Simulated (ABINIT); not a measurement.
# KIO3 (R3): G0W0 with ABINIT, start to end, part 3 of 3

How does a plane-wave GW calculation on KIO3 (R3) run from the first input to the gap?

ABINIT 10.8.3; PBEsol and many-body steps on it, plane waves. Known limits of the many-body steps: not at the basis limit; screening head approximate; coarse k mesh.

So far. Step 4 (Empty states on the mesh, 2×2×2 mesh, 136 bands): On this mesh the gap is 2.279 eV. Step 5 (Screening, 2×2×2 mesh, 124 bands, screening to 98 eV): Local fields lower ε∞ by 16 %. On a Γ-centred mesh this coarse the value itself is usually too large, while a short band sum pulls it down.

## Step 6: Self-energy, 2×2×2 mesh, 124 bands, screening to 98 eV

The self-energy is evaluated for the states that the input lists, and the levels follow from it, in one-shot runs by the linearised quasiparticle equation.

This step: G0W0 on PBEsol with spin-orbit coupling, plane waves, norm-conserving pseudopotentials.

run.abi

```
acell 3*1.0 Angstrom
rprim 
  3.155098949409 1.821597227778 2.678999402088
  -3.155098949409 1.821597227778 2.678999402088
  0.000000000000 -3.643194455506 2.678999402123
ntypat 3
znucl 19 53 8
natom 5
typat 1 2 3 3 3
xred 
  0.505789000000 0.505789000000 0.505789000000
  0.004742000000 0.004742000000 0.004742000000
  0.599984000000 0.035378000000 0.057337000000
  0.035378000000 0.057337000000 0.599984000000
  0.057337000000 0.599984000000 0.035378000000
pp_dirpath "pseudos"
pseudos "K.upf, I.upf, O.upf"
ecut 36
nspinor 2
ngkpt 2 2 2
nshiftk 1
shiftk 0 0 0
kptopt 1
chksymbreak 0
istwfk *1
occopt 1
irdwfk 1
optdriver 4
nband 124
gwcalctyp 0
ecutsigx 36
symsigma 0
nkptgw 2
kptgw 
  0.5000000000 0.5000000000 0.5000000000
  0.0000000000 0.0000000000 0.0000000000
bdgw 
  31 38
  31 38
ecuteps 3.6
irdscr 1
ppmodel 1
indata_prefix "in"
outdata_prefix "out"
tmpdata_prefix "tmp"
```

Command:

```console
$ OMP_NUM_THREADS=1 mpirun -n 8 abinit run.abi > log
```

Numbers of over 12 decimals in the logs are rounded to 6 here.

What it wrote:

```text
.Version 10.8.3 of ABINIT. v10.8.2 released Aug 2026.

 Symmetries : space group R3 (#146); Bravais hR (rhombohedral)
[... echo of the input left out ...]
== DATASET  1 ==================================================================
-   mpi_nproc: 8, omp_nthreads: 1 (-1 if OMP is not activated)

--- !DatasetInfo
iteration_state: {dtset: 1, }
dimensions: {natom: 5, nkpt: 4, mband: 124, nsppol: 1, nspinor: 2, nspden: 1, mpw: 6433, }
cutoff_energies: {ecut:  36.0, pawecutdg:  -1.0, }
electrons: {nelect:   3.40000000E+01, charge:   0.00000000E+00, occopt:   1.00000000E+00, tsmear:   1.00000000E-02, }

 SIGMA: Calculation of the GW corrections

 Based on a program developped by R.W. Godby, V. Olevano, G. Onida, and L. Reining.
 Incorporated in ABINIT by V. Olevano, G.-M. Rignanese, and M. Torrent.
.Using double precision arithmetic ; gwpc =  8

[... cell and pseudopotentials left out ...]
--------------------------------------------------------------------------------

 ==== K-mesh for the wavefunctions ====
 Number of points in the irreducible wedge :     4
[... list of points left out ...]
 Together with  3 symmetry operations and time-reversal symmetry
 yields     8 points in the full Brillouin Zone.

 ==== Q-mesh for screening function ====
 Number of points in the irreducible wedge :     4
[... list of points left out ...]
 Together with  3 symmetry operations and time-reversal symmetry
 yields     8 points in the full Brillouin Zone.

 vcoul_init : cutoff-mode = AUXILIARY_FUNCTION
 q-points for optical limit:   1
     1)      0.000010    0.000020    0.000030
 setmesh: FFT mesh size selected  =    48x   48x   48
          total number of points  =       110592

 Number of electrons calculated from density =   34.0000; Expected =   34.0000
 average of density, n =  0.054537
 r_s =    1.6358
 omega_plasma =   22.5269 [eV]

 === KS Band Gaps ===
  >>>> For spin  1
   Minimum direct gap =   2.2787 [eV], located at k-point      :   0.5000  0.5000  0.5000
   Fundamental gap    =   2.2787 [eV], Top of valence bands at :   0.5000  0.5000  0.5000
                                       Bottom of conduction at :   0.5000  0.5000  0.5000
 SIGMA fundamental parameters:
 PLASMON POLE MODEL  1
 number of plane-waves for SigmaX                 6433
 number of plane-waves for SigmaC and W            191
 number of plane-waves for wavefunctions          6433
 number of bands                                   124
 number of independent spin polarizations            1
 number of spinorial components                      2
 number of k-points in IBZ                           4
 number of q-points in IBZ                           4
 number of symmetry operations                       3
 number of k-points in BZ                            8
 number of q-points in BZ                            8
 number of frequencies for dSigma/dE                 9
 frequency step for dSigma/dE [eV]                0.25
 number of omega for Sigma on real axis              0
 max omega for Sigma on real axis  [eV]           0.00
 zcut for avoiding poles [eV]                     0.10

 EPSILON^-1 parameters (SCR file):
 dimension of the eps^-1 matrix on file            191
 dimension of the eps^-1 matrix used               191
 number of plane-waves for wavefunctions          6433
 number of bands                                   124
 number of q-points in IBZ                           4
 number of frequencies                               2
 number of real frequencies                          1
 number of imag frequencies                          1

 matrix elements of self-energy operator (all in [eV])

 Perturbative Calculation

--- !SelfEnergy_ee
iteration_state: {dtset: 1, }
kpoint     : [   0.500,    0.500,    0.500, ]
spin       : 1
KS_gap     :    2.279
QP_gap     :    3.860
Delta_QP_KS:    1.582
data: !SigmaeeData |
     Band     E0 <VxcDFT>   SigX SigC(E0)      Z dSigC/dE  Sig(E)    E-E0       E
       31   1.317 -19.346 -24.623   5.166   0.757  -0.321 -19.430  -0.084   1.233
       32   1.317 -19.346 -24.623   5.166   0.757  -0.321 -19.430  -0.084   1.233
       33   1.894 -16.960 -20.552   3.491   0.786  -0.273 -17.040  -0.079   1.814
       34   1.894 -16.960 -20.552   3.491   0.786  -0.273 -17.040  -0.079   1.814
       35   4.172 -14.027 -10.066  -2.104   0.809  -0.236 -12.525   1.502   5.675
       36   4.172 -14.027 -10.066  -2.102   0.809  -0.236 -12.523   1.504   5.676
       37   4.586 -13.375  -9.197  -2.353   0.813  -0.230 -11.892   1.483   6.069
       38   4.586 -13.375  -9.197  -2.354   0.813  -0.230 -11.892   1.483   6.069

--- !SelfEnergy_ee
iteration_state: {dtset: 1, }
kpoint     : [   0.000,    0.000,    0.000, ]
spin       : 1
KS_gap     :    5.952
QP_gap     :    7.179
Delta_QP_KS:    1.227
data: !SigmaeeData |
     Band     E0 <VxcDFT>   SigX SigC(E0)      Z dSigC/dE  Sig(E)    E-E0       E
       31   0.620 -18.630 -23.978   5.096   0.759  -0.318 -18.821  -0.191   0.429
       32   0.620 -18.630 -23.978   5.097   0.759  -0.318 -18.821  -0.191   0.429
       33   0.869 -18.685 -24.142   5.229   0.756  -0.323 -18.857  -0.172   0.696
       34   0.869 -18.685 -24.142   5.229   0.756  -0.323 -18.857  -0.172   0.696
       35   6.820  -9.624  -5.268  -3.104   0.842  -0.187  -8.570   1.055   7.875
       36   6.820  -9.624  -5.268  -3.104   0.842  -0.187  -8.570   1.055   7.875
       37   8.061 -16.405 -10.837  -2.906   0.784  -0.275 -14.317   2.089  10.150
       38   8.061 -16.405 -10.836  -2.905   0.784  -0.275 -14.316   2.090  10.151

== END DATASET(S) ==============================================================
================================================================================

 -outvars: echo values of variables after computation  --------
           etotal      0.0000000000E+00
            nband         124
             nkpt           4
          spgroup         146
 [... the other variables as echoed above ...]

 Calculation completed.
```

Wall time 16 s (8 MPI ranks of Arm Neoverse V1, shared host); peak memory 1.9 GiB.

This step gave:

```
G0W0 gap on the points computed              : 3.861 eV
starting gap on the mesh                     : 2.279 eV
k of the valence top                         : 0.5, 0.5, 0.5
k of the conduction bottom                   : 0.5, 0.5, 0.5
Z at the valence top                         : 0.786
Z at the conduction bottom                   : 0.809
least direct G0W0 gap on the computed points : 3.861 eV
```

The gap on the mesh goes from 2.28 eV to 3.86 eV, a correction of +1.58 eV.

Limits: finite bands, cutoff and mesh; screening head approximate; coarse k mesh. v1 is the top filled band, c1 the lowest empty one. Levels before and after the correction, in eV, zero at the valence-band top of each column:

```csv
,conduction bottom,valence top
Kohn-Sham,2.28,0.00
G0W0,3.86,0.00
```

```csv
,level,energy (eV)
Kohn-Sham,(0.5 0.5 0.5) v4-v3,-0.577
Kohn-Sham,(0.5 0.5 0.5) v2-v1,0.000
Kohn-Sham,(0.5 0.5 0.5) c1-c2,2.279
Kohn-Sham,(0.5 0.5 0.5) c3-c4,2.692
G0W0,(0.5 0.5 0.5) v4-v3,-0.581
G0W0,(0.5 0.5 0.5) v2-v1,0.000
G0W0,(0.5 0.5 0.5) c1-c2,3.861
G0W0,(0.5 0.5 0.5) c3-c4,4.255
```

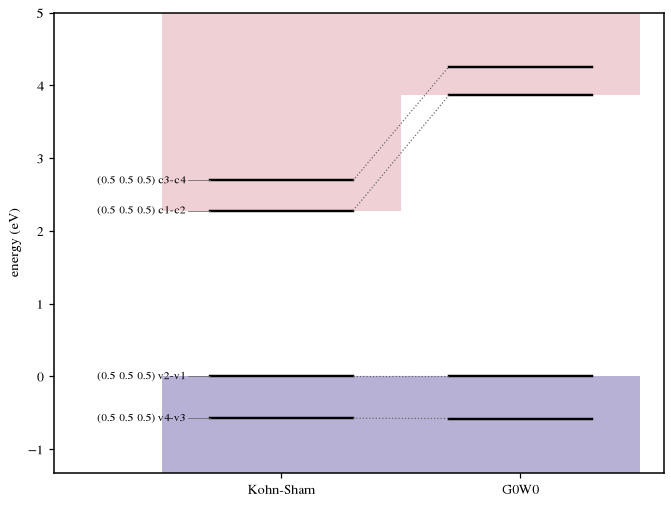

Levels before and after the correction. Shaded: valence and conduction bands.

## Step 7: Where the time went

Times are wall times on 8 MPI ranks of Arm Neoverse V1, shared host, good to a factor of about two.

```csv
step,time,share,memory (GiB)
ground state,98 s,27 %,0.84
bands along the symmetry lines,2.3 min,38 %,0.91
empty states on the mesh,90 s,25 %,0.73
screening,17 s,5 %,2.2
self-energy,16 s,4 %,1.9
```

## Step 8: Outcome

```
PBEsol gap                           : 2.23 eV, direct
G0W0 gap on the mesh                 : 3.86 eV
G0W0 gap over the zone (rigid shift) : 3.81 eV
GW settings                          : 2×2×2 mesh, 124 bands, screening to 98 eV, Godby-Needs plasmon pole
known limits                         : not at the basis limit; screening head approximate; coarse k mesh
```

G0W0 moves the gap on the mesh from 2.28 eV to 3.86 eV (+1.58 eV), with Z of 0.79 and 0.81 at the edges. The mesh misses the band edges by 0.05 eV in all; a rigid shift gives 3.81 eV for the zone. Local fields lower the RPA ε∞ on this mesh from 6.40 to 5.40; a Γ-centred mesh this coarse tends to raise both, most where the direct gap is narrow, while a short band sum lowers them. Only 2 of the mesh's irreducible points were corrected, so a valley elsewhere could overtake. Bands and cutoff are finite, so the gap is not at the basis limit. The miss can reach some tenths of an eV and take either sign; the mesh is an error of its own. In the G0W0 run levels were corrected at 2 k points alone, so a gap called «on the mesh» is the least over those, and an edge elsewhere would be missed. The 2×2×2 mesh is coarse for this cell, which bears on the long-range parts of exchange and screening. The long-wavelength limit of the screening leaves out the non-local commutator, which shifts ε∞.

[Paths, hosts, dates, memory and timing lines, banners, echoed tables and standing remarks are left out of the program output.]

[Logs are printed without paths, hosts, clocks, repeated set-up lines and the standing remarks that a program may print on its own settings, such as how far it seeks lower states.]

[Runs of the session that timed out or met a known fault of the program may be left out.]

[Hosts, paths, dates, database ids (printed as entryN), source tags and the programs' standing remarks are cut or masked in the printed files.]

[G0W0 gaps are taken among the corrected bands and points alone; a level outside them can change the order at an edge.]

[Where the unnamed code stands beside ABINIT at settings called matched, ABINIT's density can come from a denser mesh and the files from another edition; pairs whose starting gaps differed by over 0.03 eV were left out, so agreement reads better than it is.]
